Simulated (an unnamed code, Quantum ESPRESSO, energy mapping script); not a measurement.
## CrBr2: J from the energies of magnetic orders

Wanted: the magnetic order of CrBr2, its couplings and an estimate of its ordering temperature, by PBE+U (3.15 eV), QE, GBRV.

Method: PBE with U = 3.15 eV on Cr d, ortho-atomic projectors; plane waves, U on orthogonalised atomic orbitals unless named otherwise, collinear spin, no spin–orbit coupling, in Quantum ESPRESSO 7.5.

### 1. Set-up

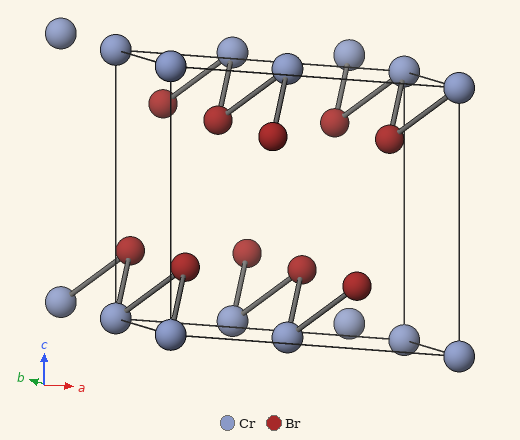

The starting structure, seen slightly off an axis (chromium light blue, bromine red). 1×2×1 cells are drawn. This picture shows the conventional cell, with its axes. Bonds to atoms that aren't drawn are left out. Some periodic images of atoms are drawn too.

The cell comes from a database of computed structures, and need not be the one that the compound takes in experiment.

A Hubbard U penalises fractional filling of the shell. It raises the cost of virtual hops to the neighbours, so couplings that rest on such hops usually weaken. These runs use Quantum ESPRESSO.

### 2. Probe run

One run in the crystal's own cell, under PBE with U = 2.8 eV on Cr d, ortho-atomic projectors, Quantum ESPRESSO with GBRV potentials, shows which elements keep a moment. Transition or f elements with 0.3 μB or more enter the spin model; moments induced on other atoms do not.

File pw.in:

```
&control
  calculation = 'scf'
  prefix = 'pw'
  outdir = './tmp/'
  pseudo_dir = './pseudo/'
  verbosity = 'low'
/
&system
  ibrav = 0
  nat = 3
  ntyp = 2
  ecutwfc = 45
  ecutrho = 360
  nbnd = 24
  occupations = 'smearing'
  smearing = 'fd'
  degauss = 0.00367493
  nspin = 2
  starting_magnetization(1) = 0.2143
/
&electrons
  conv_thr = 7.5e-09
  electron_maxstep = 120
  mixing_beta = 0.3
  mixing_mode = 'plain'
/
ATOMIC_SPECIES
  Cr 51.9961 Cr.upf
  Br 79.9040 Br.upf
CELL_PARAMETERS angstrom
  3.74466900 -1.83105500 0.00000000
  3.74466900 1.83105500 0.00000000
  -0.72684700 0.00000000 6.46594600
ATOMIC_POSITIONS crystal
  Cr 0.00000000 0.00000000 0.00000000
  Br 0.64577400 0.64577400 0.23322800
  Br 0.35422600 0.35422600 0.76677200
K_POINTS automatic
  7 7 4 0 0 0
HUBBARD {ortho-atomic}
U Cr-3d 2.8
```

Started as:

```bash
OMP_NUM_THREADS=1 mpirun -n 4 pw.x -nk 4 -in pw.in > pw.out
```

The log of the run:

```text
Program PWSCF v.7.5 starts
[...]
unit-cell volume          =     598.3751 (a.u.)^3
     number of atoms/cell      =            3
[...]
number of electrons       =        28.00
     number of Kohn-Sham states=           24
     kinetic-energy cutoff     =      45.0000  Ry
     charge density cutoff     =     360.0000  Ry
     scf convergence threshold =      7.5E-09
[...]
Exchange-correlation=  SLA  PW   PBX  PBC
[...]
Hubbard projectors: ortho-atomic
     Hubbard parameters of DFT+U (Dudarev formulation) in eV:
[...]
atomic species   magnetization
[...]
4 Sym. Ops., with inversion, found
[...]
number of k points=    60  Fermi-Dirac smearing, width (Ry)=  0.0037
[...]
Number of occupied Hubbard levels =    3.4000
     Atomic wfc used for Hubbard projectors are orthogonalized
[...]
iteration #  1     ecut=    45.00 Ry     beta= 0.30
[...]
Number of occupied Hubbard levels =    4.4412
[...]
total energy              =    -269.23439067 Ry
     estimated scf accuracy    <       0.16995220 Ry
     total magnetization       =     4.00 Bohr mag/cell
     absolute magnetization    =     4.22 Bohr mag/cell
     iteration #  2     ecut=    45.00 Ry     beta= 0.30
[...]
total energy              =    -269.26363717 Ry
     estimated scf accuracy    <       0.03588984 Ry
     total magnetization       =     4.00 Bohr mag/cell
     absolute magnetization    =     4.18 Bohr mag/cell
     iteration #  3     ecut=    45.00 Ry     beta= 0.30
[...]
total energy              =    -269.27497936 Ry
     estimated scf accuracy    <       0.01017769 Ry
     total magnetization       =     4.00 Bohr mag/cell
     absolute magnetization    =     4.22 Bohr mag/cell
[...]
total energy              =    -269.27715204 Ry
[...]
iteration # 11     ecut=    45.00 Ry     beta= 0.30
[...]
total energy              =    -269.27715214 Ry
     estimated scf accuracy    <       0.00000002 Ry
     total magnetization       =     4.00 Bohr mag/cell
     absolute magnetization    =     4.26 Bohr mag/cell
     iteration # 12     ecut=    45.00 Ry     beta= 0.30
[...]
Magnetic moment per site  (integrated on atomic sphere of radius R)
     atom   1 (R=0.252)  charge= 12.0844  magn=  3.5892
     atom   2 (R=0.252)  charge=  4.8606  magn= -0.0356
     atom   3 (R=0.252)  charge=  4.8606  magn= -0.0356
     End of self-consistent calculation
     =================== HUBBARD OCCUPATIONS ===================
     ------------------------ ATOM    1 ------------------------
     Tr[ns(  1)] (up, down, total) =   4.21862  0.23458  4.45320
     Atomic magnetic moment for atom   1 =   3.98404
     SPIN  1
     eigenvalues:
       0.287  0.974  0.985  0.986  0.987
     eigenvectors (columns):
       0.000 -0.045 -0.495 -0.000  0.868
       0.000  0.737  0.570  0.000  0.363
[...]
occupation matrix ns (before diag.):
[...]
SPIN  2
     eigenvalues:
[...]
eigenvectors (columns):
[...]
occupation matrix ns (before diag.):
[...]
0.002  0.009  0.000  0.030 -0.000
       0.000  0.000 -0.054 -0.000  0.051
     Number of occupied Hubbard levels =    4.4532
     Number of k-points >= 100: set verbosity='high' to print the bands.
     the Fermi energy is     4.5952 ev
!    total energy              =    -269.27715224 Ry
     estimated scf accuracy    <          1.0E-09 Ry
     smearing contrib. (-TS)   =      -0.00000000 Ry
     internal energy E=F+TS    =    -269.27715224 Ry
     The total energy is F=E-TS. E is the sum of the following terms:
     one-electron contribution =    -173.87499126 Ry
     hartree contribution      =      94.40176080 Ry
     xc contribution           =     -74.95061030 Ry
     ewald contribution        =    -114.90309980 Ry
     Hubbard energy            =       0.04978831 Ry
     total magnetization       =     4.00 Bohr mag/cell
     absolute magnetization    =     4.26 Bohr mag/cell
     convergence has been achieved in  12 iterations
=------------------------------------------------------------------------------=
   JOB DONE.
=------------------------------------------------------------------------------=
```

Run time: 47 s. Hardware: 4 MPI ranks of Arm Neoverse V2, shared host; peak memory 0.65 GiB; 3.1 min of CPU time.

Spin moment in the sphere by atom:

| atom | spin moment in the sphere (μB) |
| --- | --- |
| Cr1 | 3.59 |
| Br2 | -0.04 |
| Br3 | -0.04 |

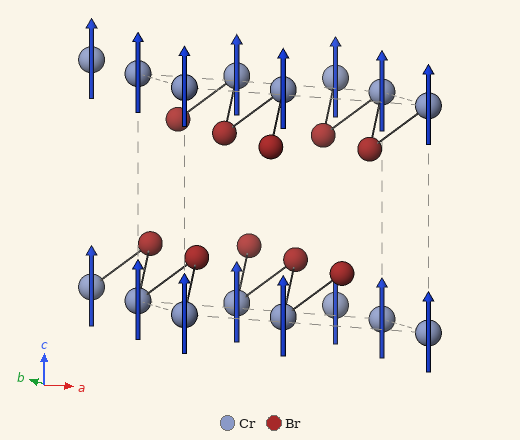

Spin moment in the sphere as arrows, the longest 3.59 μB. Up and down stand for the sign. Arrows give size and sign along the axis of quantisation, drawn up and down the page. Bonds to atoms that aren't drawn are left out. 1×2×1 conventional cells are drawn. Some periodic images of atoms are drawn too.

The run ends ferromagnetic; Cr carries the moments.

### 3. Order 1: parallel, cell A of 6 atoms

The parallel order is the zero of energy for this cell and mesh.

The potential files are GBRV's for PBE; pw.x takes the functional from them.

File pw.in:

```
&control
  calculation = 'scf'
  prefix = 'pw'
  outdir = './tmp/'
  pseudo_dir = './pseudo/'
  verbosity = 'low'
/
&system
  ibrav = 0
  nat = 6
  ntyp = 2
  ecutwfc = 45
  ecutrho = 360
  nbnd = 44
  occupations = 'smearing'
  smearing = 'fd'
  degauss = 0.00367493
  nspin = 2
  starting_magnetization(1) = 0.2143
/
&electrons
  conv_thr = 1.5e-08
  electron_maxstep = 120
  mixing_beta = 0.3
  mixing_mode = 'plain'
/
ATOMIC_SPECIES
  Cr 51.9961 Cr.upf
  Br 79.9040 Br.upf
CELL_PARAMETERS angstrom
  3.74466900 -1.83105500 0.00000000
  0.72684700 0.00000000 -6.46594600
  3.74466900 5.49316500 0.00000000
ATOMIC_POSITIONS crystal
  Cr 0.00000000 0.00000000 0.00000000
  Cr 0.50000000 0.00000000 0.50000000
  Br 0.96866100 0.76677200 0.32288700
  Br 0.46866100 0.76677200 0.82288700
  Br 0.53133900 0.23322800 0.17711300
  Br 0.03133900 0.23322800 0.67711300
K_POINTS automatic
  6 4 4 0 0 0
HUBBARD {ortho-atomic}
U Cr-3d 3.15
```

The log of the run:

```text
[banner, memory and clock lines left out]
Program PWSCF v.7.5 starts
[...]
unit-cell volume          =    1196.7502 (a.u.)^3
     number of atoms/cell      =            6
[...]
number of electrons       =        56.00
     number of Kohn-Sham states=           44
     kinetic-energy cutoff     =      45.0000  Ry
     charge density cutoff     =     360.0000  Ry
     scf convergence threshold =      1.5E-08
[...]
Exchange-correlation=  SLA  PW   PBX  PBC
[...]
Hubbard projectors: ortho-atomic
     Hubbard parameters of DFT+U (Dudarev formulation) in eV:
[...]
atomic species   magnetization
[...]
2 Sym. Ops., with inversion, found
[...]
number of k points=    52  Fermi-Dirac smearing, width (Ry)=  0.0037
[...]
Number of occupied Hubbard levels =    6.8000
     Atomic wfc used for Hubbard projectors are orthogonalized
[...]
iteration #  1     ecut=    45.00 Ry     beta= 0.30
[...]
Number of occupied Hubbard levels =    8.8937
[...]
total energy              =    -538.45640650 Ry
     estimated scf accuracy    <       0.33368275 Ry
     total magnetization       =     8.00 Bohr mag/cell
     absolute magnetization    =     8.48 Bohr mag/cell
     iteration #  2     ecut=    45.00 Ry     beta= 0.30
[...]
total energy              =    -538.51407616 Ry
     estimated scf accuracy    <       0.07428337 Ry
     total magnetization       =     8.00 Bohr mag/cell
     absolute magnetization    =     8.37 Bohr mag/cell
     iteration #  3     ecut=    45.00 Ry     beta= 0.30
[...]
total energy              =    -538.53483850 Ry
     estimated scf accuracy    <       0.02105449 Ry
     total magnetization       =     8.00 Bohr mag/cell
     absolute magnetization    =     8.46 Bohr mag/cell
     iteration #  4     ecut=    45.00 Ry     beta= 0.30
[...]
total energy              =    -538.54128727 Ry
     estimated scf accuracy    <       0.00598012 Ry
     total magnetization       =     8.00 Bohr mag/cell
     absolute magnetization    =     8.47 Bohr mag/cell
     iteration #  5     ecut=    45.00 Ry     beta= 0.30
[...]
total energy              =    -538.54181877 Ry
     estimated scf accuracy    <       0.00067706 Ry
     total magnetization       =     8.00 Bohr mag/cell
     absolute magnetization    =     8.50 Bohr mag/cell
     iteration #  6     ecut=    45.00 Ry     beta= 0.30
[...]
total energy              =    -538.54196779 Ry
     estimated scf accuracy    <       0.00007370 Ry
     total magnetization       =     8.00 Bohr mag/cell
     absolute magnetization    =     8.52 Bohr mag/cell
     iteration #  7     ecut=    45.00 Ry     beta= 0.30
[...]
total energy              =    -538.54199073 Ry
     estimated scf accuracy    <       0.00000917 Ry
     total magnetization       =     8.00 Bohr mag/cell
     absolute magnetization    =     8.52 Bohr mag/cell
     iteration #  8     ecut=    45.00 Ry     beta= 0.30
[...]
total energy              =    -538.54199552 Ry
     estimated scf accuracy    <       0.00000137 Ry
     total magnetization       =     8.00 Bohr mag/cell
     absolute magnetization    =     8.52 Bohr mag/cell
     iteration #  9     ecut=    45.00 Ry     beta= 0.30
[...]
total energy              =    -538.54199688 Ry
     estimated scf accuracy    <       0.00000060 Ry
     total magnetization       =     8.00 Bohr mag/cell
     absolute magnetization    =     8.52 Bohr mag/cell
     iteration # 10     ecut=    45.00 Ry     beta= 0.30
[...]
total energy              =    -538.54199746 Ry
     estimated scf accuracy    <       0.00000012 Ry
     total magnetization       =     8.00 Bohr mag/cell
     absolute magnetization    =     8.52 Bohr mag/cell
     iteration # 11     ecut=    45.00 Ry     beta= 0.30
[...]
total energy              =    -538.54199771 Ry
     estimated scf accuracy    <       0.00000005 Ry
     total magnetization       =     8.00 Bohr mag/cell
     absolute magnetization    =     8.52 Bohr mag/cell
     iteration # 12     ecut=    45.00 Ry     beta= 0.30
[...]
total energy              =    -538.54199784 Ry
     estimated scf accuracy    <       0.00000002 Ry
     total magnetization       =     8.00 Bohr mag/cell
     absolute magnetization    =     8.52 Bohr mag/cell
     iteration # 13     ecut=    45.00 Ry     beta= 0.30
[...]
Magnetic moment per site  (integrated on atomic sphere of radius R)
     atom   1 (R=0.252)  charge= 12.0816  magn=  3.5958
     atom   2 (R=0.252)  charge= 12.0818  magn=  3.5958
     atom   3 (R=0.252)  charge=  4.8623  magn= -0.0369
     atom   4 (R=0.252)  charge=  4.8624  magn= -0.0368
     atom   5 (R=0.252)  charge=  4.8624  magn= -0.0368
     atom   6 (R=0.252)  charge=  4.8623  magn= -0.0369
     End of self-consistent calculation
     =================== HUBBARD OCCUPATIONS ===================
     ------------------------ ATOM    1 ------------------------
     Tr[ns(  1)] (up, down, total) =   4.21703  0.22770  4.44473
     Atomic magnetic moment for atom   1 =   3.98933
     SPIN  1
     eigenvalues:
       0.282  0.975  0.986  0.986  0.987
     eigenvectors (columns):
       0.000 -0.045  0.494 -0.001  0.868
      -0.000  0.736 -0.572 -0.000  0.363
       0.853  0.000  0.000  0.522  0.000
      -0.000  0.676  0.655  0.000 -0.338
      -0.522  0.000  0.000  0.853  0.001
     occupation matrix ns (before diag.):
       0.987  0.001 -0.000 -0.000  0.000
       0.001  0.980  0.000 -0.006 -0.000
      -0.000  0.000  0.474  0.000  0.313
      -0.000 -0.006  0.000  0.981 -0.000
[...]
SPIN  2
     eigenvalues:
[...]
eigenvectors (columns):
[...]
occupation matrix ns (before diag.):
[...]
------------------------ ATOM    2 ------------------------
     Tr[ns(  2)] (up, down, total) =   4.21703  0.22770  4.44473
     Atomic magnetic moment for atom   2 =   3.98933
     SPIN  1
     eigenvalues:
[...]
eigenvectors (columns):
[...]
occupation matrix ns (before diag.):
[...]
SPIN  2
     eigenvalues:
[...]
eigenvectors (columns):
[...]
occupation matrix ns (before diag.):
       0.019 -0.004 -0.000  0.002 -0.000
      -0.004  0.028 -0.000  0.008 -0.000
      -0.000 -0.000  0.102 -0.000 -0.053
       0.002  0.008 -0.000  0.029  0.000
      -0.000 -0.000 -0.053  0.000  0.050
     Number of occupied Hubbard levels =    8.8895
     Number of k-points >= 100: set verbosity='high' to print the bands.
     the Fermi energy is     4.5667 ev
!    total energy              =    -538.54199794 Ry
     estimated scf accuracy    <          3.1E-09 Ry
     smearing contrib. (-TS)   =      -0.00000000 Ry
     internal energy E=F+TS    =    -538.54199794 Ry
     The total energy is F=E-TS. E is the sum of the following terms:
     one-electron contribution =    -347.70737590 Ry
     hartree contribution      =     188.76920677 Ry
     xc contribution           =    -149.90724284 Ry
     ewald contribution        =    -229.80619960 Ry
     Hubbard energy            =       0.10961363 Ry
     total magnetization       =     8.00 Bohr mag/cell
     absolute magnetization    =     8.52 Bohr mag/cell
     convergence has been achieved in  13 iterations
```

The job ended after 2.9 min (4 MPI ranks; peak memory 1.4 GiB).

Spin moment in the sphere by atom:

| atom | spin moment in the sphere (μB) |
| --- | --- |
| Cr1 | 3.60 |
| Cr2 | 3.60 |
| Br3 | -0.04 |
| Br4 | -0.04 |
| Br5 | -0.04 |
| Br6 | -0.04 |

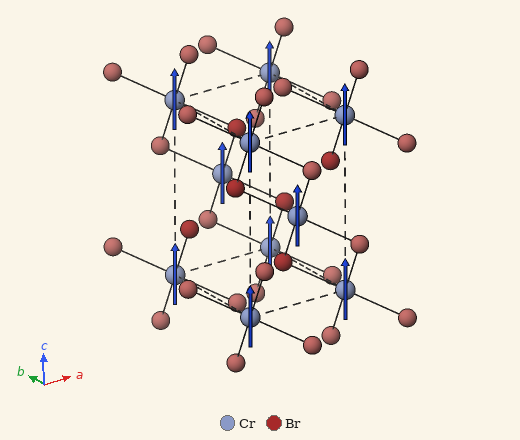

Spin moment in the sphere as arrows, the longest 3.60 μB. Up and down stand for the sign. Arrows give size and sign along the axis of quantisation, drawn up and down the page. Some periodic images of atoms are drawn too.

The run ends ferromagnetic.

(Continued in part 2 of 3.)

[Logs and program files are shortened in this print: banners, set-up blocks, solver, clock and traceback lines can be left out without a mark of their own.]

[Logs are printed without paths, hosts, clocks, repeated set-up lines and the standing remarks that a program may print on its own settings, such as how far it seeks lower states.]

[Hosts, paths, dates, database ids (printed as entryN), source tags and the programs' standing remarks are cut or masked in the printed files.]

[Where a cell is said to come from a database of computed structures, the database is the Materials Project.]
